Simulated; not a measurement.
Single-point calculation, with input and output: GaAs (part 1 of 2)

GaAs (32 atoms in the cell), computed with DFT, LDA, plane waves, PAW, no spin polarisation.

The structure derives from a Materials Project entry. It belongs to a series of runs on one base structure; here: the perfect crystal in a cell of 32 atoms.

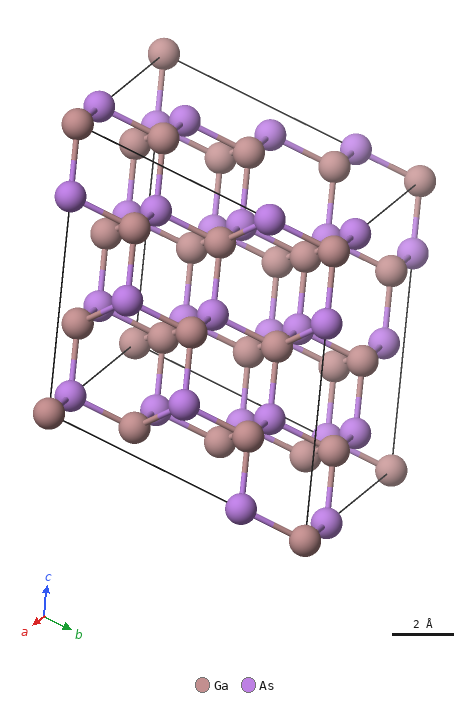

The input geometry (ball-and-stick view of the cell of the calculation, seen slightly off an axis). Near neighbours in the crystal (not all of them lie inside the picture): Ga has 4 As at 2.43 Å; As has 4 Ga at 2.43 Å.

**Input**
```yaml
crystal:
  lattice:
    - [-5.603381592, 5.603381592, -5.603381592]
    - [5.603381592, -5.603381592, -5.603381592]
    - [-5.603381592, -5.603381592, 5.603381592]
  atoms:
    - { symbol: Ga, position: [0.25, 0.75, 0.0] }
    - { symbol: Ga, position: [0.0, 0.75, 0.25] }
    - { symbol: Ga, position: [0.75, 0.75, 0.5] }
    - { symbol: Ga, position: [0.5, 0.5, 0.0] }
    - { symbol: Ga, position: [0.5, 0.75, 0.75] }
    - { symbol: Ga, position: [0.25, 0.5, 0.25] }
    - { symbol: Ga, position: [0.0, 0.5, 0.5] }
    - { symbol: Ga, position: [0.75, 0.25, 0.0] }
    - { symbol: Ga, position: [0.75, 0.5, 0.75] }
    - { symbol: Ga, position: [0.5, 0.25, 0.25] }
    - { symbol: Ga, position: [0.25, 0.25, 0.5] }
    - { symbol: Ga, position: [0.0, 0.0, 0.0] }
    - { symbol: Ga, position: [0.0, 0.25, 0.75] }
    - { symbol: Ga, position: [0.75, 0.0, 0.25] }
    - { symbol: Ga, position: [0.5, 0.0, 0.5] }
    - { symbol: Ga, position: [0.25, 0.0, 0.75] }
    - { symbol: As, position: [0.5, 0.0, 0.25] }
    - { symbol: As, position: [0.25, 1.0, 0.5] }
    - { symbol: As, position: [1.0, 1.0, 0.75] }
    - { symbol: As, position: [0.75, 0.75, 0.25] }
    - { symbol: As, position: [0.75, 1.0, 1.0] }
    - { symbol: As, position: [0.5, 0.75, 0.5] }
    - { symbol: As, position: [0.25, 0.75, 0.75] }
    - { symbol: As, position: [0.0, 0.5, 0.25] }
    - { symbol: As, position: [1.0, 0.75, 1.0] }
    - { symbol: As, position: [0.75, 0.5, 0.5] }
    - { symbol: As, position: [0.5, 0.5, 0.75] }
    - { symbol: As, position: [0.25, 0.25, 0.25] }
    - { symbol: As, position: [0.25, 0.5, 0.0] }
    - { symbol: As, position: [1.0, 0.25, 0.5] }
    - { symbol: As, position: [0.75, 0.25, 0.75] }
    - { symbol: As, position: [0.5, 0.25, 0.0] }
basis:
  ecutwfc: 420
  xc_grid: 2
kpoints:
  mp_grid: { grid: [3, 3, 3], shift: [0.0, 0.0, 0.0] }
hamiltonian:
  xc: lda
scf:
  occupations: { method: gaussian, width: 0.02 }
output:
  forces: true
  stress: true
  eigenvalues: true
  write_density: true
  write_potential: true
  elf: true
  volumetric_format: npy
```

Hardware: 4 threads of Intel Xeon @ 2.70GHz, 189 GiB of memory available, shared host.

Run as:
```bash
dft run input.yaml --threads 4 --pin off --max-ram 8192MiB --backend cpu --events-out ev --progress --plain --runs-dir out
```

**Output**
```
Engine: dft, x86_64-unknown-linux-gnu
Pseudopotentials: kind: paw
Pseudopotential: Ga, paw, valence charge 13, recommended cutoff 420 eV (normal), Ga.paw
Pseudopotential: As, paw, valence charge 15, recommended cutoff 420 eV (normal), As.paw
Functional definition: SPW92
  exchange = slater_x
  correlation = pw_c
Crystal: 32 atoms, lattice volume = 703.737 Å³
Basis set: ecut = 420 eV, 13811 PW (Γ), exchange–correlation on 144×144×144 points (8 copies of the dense FFT grid, shifted against one another)
Bands: 269, of which v1, the nominal top of the filled ones, is band 224 counted from 1 (223 counted from 0)
Symmetry: 384 space group operations
Space group: F-43m (ITA 216), of the structure as read, at distance tolerance 8.9e-5 Å
k-points: 4 of 27 (time reversal used)
Non-local potential: Ga, projectors of the file, l = 0: 2, l = 1: 2, l = 2: 3, l = 3: 1
Non-local potential: As, projectors of the file, l = 0: 2, l = 1: 2, l = 2: 3, l = 3: 1
PAW form: soft (Blöchl's): semilocal exchange-correlation on the pseudo side does not see the compensation charge
PAW frozen core: Ga, regenerated for the run's functional, and the local potential with it (the file was generated under x = pbe(κ = 0.804, μ = 0.2195149727645171), c = pbe(β = 0.06672455060314922))
PAW frozen core: As, regenerated for the run's functional, and the local potential with it (the file was generated under x = pbe(κ = 0.804, μ = 0.2195149727645171), c = pbe(β = 0.06672455060314922))
PAW one-centre angular grid: Ga, 590 points (default); XC on 64 Gauss nodes
PAW one-centre angular grid: As, 590 points (default); XC on 64 Gauss nodes
Initial density: superposition of atomic densities (neutral atoms: chi_scale 0, normalization atom), corrected by the library's trained network
Initial wavefunctions: pseudopotential atomic-orbital guess
Functional: x = slater, c = lda
SCF iter   1: F=—  HF=-135700.797865 eV  |F-HF|=—  |Δ(HF+E_count)|=         —  Δρ=5.27e-3  dr2=1.21e-1  ethr=1.77e-3  ⟨swp⟩=5.8  Hψ=3569  notcnv=0  defer=37
preconditioner: auto → Resta (q_TF=auto, 2.530 Å⁻¹)  ε∞=3.7  [insulator: Δε(μ)=0.459 eV  Ē_g=14.572 eV  σ=0.020 eV  W_gap=1.00  n_scr=200 (ndim 8)  ℏωp=23.8 eV  f_vac=0.083  D(μ)=0.00/eV (n_scr^D=0)  ε∞_Penn≈3.7]
SCF iter   2: F=—  HF=-135700.745178 eV  |F-HF|=—  |Δ(HF+E_count)|=   5.27e-2  Δρ=2.83e-3  dr2=3.13e-2  ethr=2.71e-5  ⟨swp⟩=3.0  Hψ=2159  notcnv=0  defer=157
SCF iter   3: F=—  HF=-135700.741075 eV  |F-HF|=—  |Δ(HF+E_count)|=   4.10e-3  Δρ=5.99e-4  dr2=2.11e-3  ethr=6.98e-6  ⟨swp⟩=2.0  Hψ=1105  notcnv=0  defer=157
SCF iter   4: F=—  HF=-135700.741040 eV  |F-HF|=—  |Δ(HF+E_count)|=   3.50e-5  Δρ=1.47e-4  dr2=2.22e-4  ethr=4.72e-7  ⟨swp⟩=2.0  Hψ=1815  notcnv=0  defer=157
SCF iter   5: F=—  HF=-135700.740930 eV  |F-HF|=—  |Δ(HF+E_count)|=   1.10e-4  Δρ=8.44e-5  dr2=4.26e-5  ethr=4.95e-8  ⟨swp⟩=2.0  Hψ=1805  notcnv=0  defer=157
SCF iter   6: F=—  HF=-135700.741114 eV  |F-HF|=—  |Δ(HF+E_count)|=   1.84e-4  Δρ=2.53e-5  dr2=3.94e-6  ethr=9.51e-9  ⟨swp⟩=2.0  Hψ=1495  notcnv=0  defer=157
SCF iter   7: F=—  HF=-135700.741114 eV  |F-HF|=—  |Δ(HF+E_count)|=   7.96e-7  Δρ=6.97e-6  dr2=2.17e-7  ethr=8.80e-10  ⟨swp⟩=2.0  Hψ=1815  notcnv=0  defer=157
SCF iter   8: F=-135700.741113 eV  HF=-135700.741113 eV  |F-HF|=3.29e-9  |Δ(HF+E_count)|=   6.53e-8  Δρ=1.30e-6  dr2=8.69e-9  ethr=2.23e-11  ⟨swp⟩=12.8  Hψ=7709  notcnv=0
SCF 1 converged in 8 iterations: F = -135700.741113 eV  dr2 = 8.69e-9
  greatest PAW one-centre occupation: 0.999 electrons in one spin orbital (limit 2), on the As atom at site 31 (counted from 0), in its partial waves of l = 2
SCF converged after 8 iterations
Free energy (F): -135700.741113 eV
Harris-Foulkes:  -135700.741113 eV  (|F-HF|=3.29e-9)
Internal energy: -135700.741113 eV  (E = F + TS)
E sigma→0 (E₀):  -135700.741113 eV
Fermi energy:    8.481554 eV
--- Per-component energies (eV) ---
  E_band       = -5040.660517
  E_kinetic    = 3534.968068
  E_local      = -62203.957614  (includes V_loc(G=0)·N_el)
  E_nonlocal   = -3817.253195
  E_hartree    = 31331.614829
  E_xc         = -2373.136555
  E_vxc        = -2222.498101  (∫ρ·V_xc dr)
  E_paw        = -58666.436188  (= ΣΔE_a)
  E_vpaw       = -2995.149218  (= ΣTr[D̂ρ^β])
  E_aug_tail   = -0.001706  (compensation charges beyond the density's cutoff)
  E_ewald      = -43567.398110
  E_core_change = 60.859359  (= ΣΔE_core)
  E_smearing   = -0.000000  (= −TS)
  E_closure    = 0.000000  (closes the sum)
  Σ components = -135700.741113   (vs F -135700.741113, Δ=0.00e0)
--- Forces (eV/Å), atoms counted from 1 ---
  atom   1  Ga    -0.00000000    -0.00000000     0.00000000
  atom   2  Ga    -0.00000000    -0.00000000    -0.00000000
  atom   3  Ga    -0.00000000    -0.00000000     0.00000000
  atom   4  Ga    -0.00000000    -0.00000000     0.00000000
  atom   5  Ga    -0.00000000    -0.00000000     0.00000000
  atom   6  Ga    -0.00000000    -0.00000000    -0.00000000
  atom   7  Ga    -0.00000000    -0.00000000     0.00000000
  atom   8  Ga    -0.00000000    -0.00000000    -0.00000000
  atom   9  Ga    -0.00000000    -0.00000000     0.00000000
  atom  10  Ga    -0.00000000    -0.00000000     0.00000000
  atom  11  Ga    -0.00000000    -0.00000000    -0.00000000
  atom  12  Ga    -0.00000000    -0.00000000    -0.00000000
  atom  13  Ga    -0.00000000    -0.00000000    -0.00000000
  atom  14  Ga    -0.00000000    -0.00000000     0.00000000
  atom  15  Ga    -0.00000000    -0.00000000    -0.00000000
  atom  16  Ga    -0.00000000    -0.00000000    -0.00000000
  atom  17  As     0.00000000     0.00000000     0.00000000
  atom  18  As     0.00000000     0.00000000     0.00000000
  atom  19  As     0.00000000     0.00000000     0.00000000
  atom  20  As     0.00000000     0.00000000    -0.00000000
  atom  21  As     0.00000000     0.00000000    -0.00000000
  atom  22  As     0.00000000     0.00000000    -0.00000000
  atom  23  As     0.00000000     0.00000000     0.00000000
  atom  24  As     0.00000000     0.00000000     0.00000000
  atom  25  As     0.00000000     0.00000000     0.00000000
  atom  26  As     0.00000000     0.00000000    -0.00000000
  atom  27  As     0.00000000     0.00000000    -0.00000000
  atom  28  As     0.00000000     0.00000000     0.00000000
  atom  29  As     0.00000000     0.00000000     0.00000000
  atom  30  As     0.00000000     0.00000000     0.00000000
  atom  31  As     0.00000000     0.00000000    -0.00000000
  atom  32  As     0.00000000     0.00000000     0.00000000
  max |Σ_I F_I| component: 1.11e-16 eV/Å
--- Stress (GPa, compression-positive) ---
       -0.033248      -0.000000      -0.000000
        0.000000      -0.033248      -0.000000
       -0.000000      -0.000000      -0.033248
  P = ⅓ Tr σ = -0.0332 GPa (-0.332 kbar)
--- Band table (eV) ---
  k-point 0: bands = ["-27.0894", "-27.0894", "-27.0894", "-27.0885", "-27.0885", "-27.0885", "-27.0880", "-27.0880", "-27.0880", "-27.0880", ... 59 levels left out ..., "-27.0772", "-27.0772", "-27.0772", "-27.0772", "-27.0772", "-27.0772", "-27.0772", "-27.0772", "-27.0763", "-27.0763", "-27.0763", "-6.8327", "-6.8327", "-6.8327", "-6.7956", "-6.7956", "-6.7956", "-6.7956", "-6.7956", "-6.7956", "-6.7956", "-6.7956", "-6.7956", "-6.7956", "-6.7956", "-6.7956", "-6.7107", "-6.7107", "-6.7107",
      "-6.6855", "-6.6855", "-6.6855", "-6.6855", "-6.6855", "-6.6855", "-6.6855", "-6.6855", "-6.6855", "-6.6855", "-6.6855", "-6.6855", "-6.6832", "-6.6832", "-6.6832", "-6.6832", "-6.6832", "-6.6832", "-6.6832", "-6.6832", "-6.6832", "-6.6832", "-6.6832", "-6.6832", "-6.6569", "-6.6569", "-6.6569", "-6.6569", "-6.6569", "-6.6569", "-6.6548", "-6.6548", "-6.6548", "-6.6282", "-6.6282", "-6.6282", "-6.6282", "-6.6282", "-6.6282", "-6.6282",
      "-6.6282", "-6.6282", "-6.6282", "-6.6282", "-6.6282", "-6.6259", "-6.6259", "-6.6259", "-6.6259", "-6.6259", "-6.6259", "-6.6259", "-6.6259", "-6.6259", "-6.6259", "-6.6259", "-6.6259", "-6.6259", "-6.6259", "-6.6127", "-6.6127", "-6.6127", "-4.7398", "-3.0351", "-3.0351", "-3.0351", "-3.0351", "-3.0351", "-3.0351", "-3.0351", "-3.0351", "-3.0351", "-3.0351", "-3.0351", "-3.0351", "-2.1297", "-2.1297", "-2.1297", "1.2404", "1.2404",
      "1.2404", "2.4539", "2.4539", "2.4539", "2.4539", "2.4539", "2.4539", "2.4539", "2.4539", "2.4539", "2.4539", "2.4539", "2.4539", "4.7298", "4.7298", "4.7298", "4.7298", "4.7298", "4.7298", "4.7298", "4.7298", "4.7298", "4.7298", "4.7298", "4.7298", "5.4592", "5.4592", "5.4592", "5.4592", "5.4592", "5.4592", "6.9695", "6.9695", "6.9695", "6.9695", "6.9695", "6.9695", "6.9695", "6.9695", "6.9695",
      "6.9695", "6.9695", "6.9695", "8.2381", "8.2381", "8.2381", "8.7241", "9.5404", "9.5404", "9.5404", "9.7826", "9.7826", "9.7826", "10.9222", "10.9222", "10.9222", "10.9222", "10.9222", "10.9222", "10.9222", "10.9222", "10.9222", "10.9222", "10.9222", "10.9222", "11.9333", "11.9333", "11.9333", "13.8378", "13.8378", "13.8378", "13.8378", "13.8378", "13.8378", "13.8378", "13.8378", "13.8378", "13.8378", "13.8378", "13.8378",
      "13.9055", "13.9055", "13.9055", "13.9055", "13.9055", "13.9055", "13.9055", "13.9055", "13.9055", "13.9055", "13.9055"]
```

The LDA single point behind this (32 atoms in its input) needed 38 s of wall time on 4 threads of Intel Xeon at 2.7 GHz. The machine was shared, so the time is rough. The program was a development build.
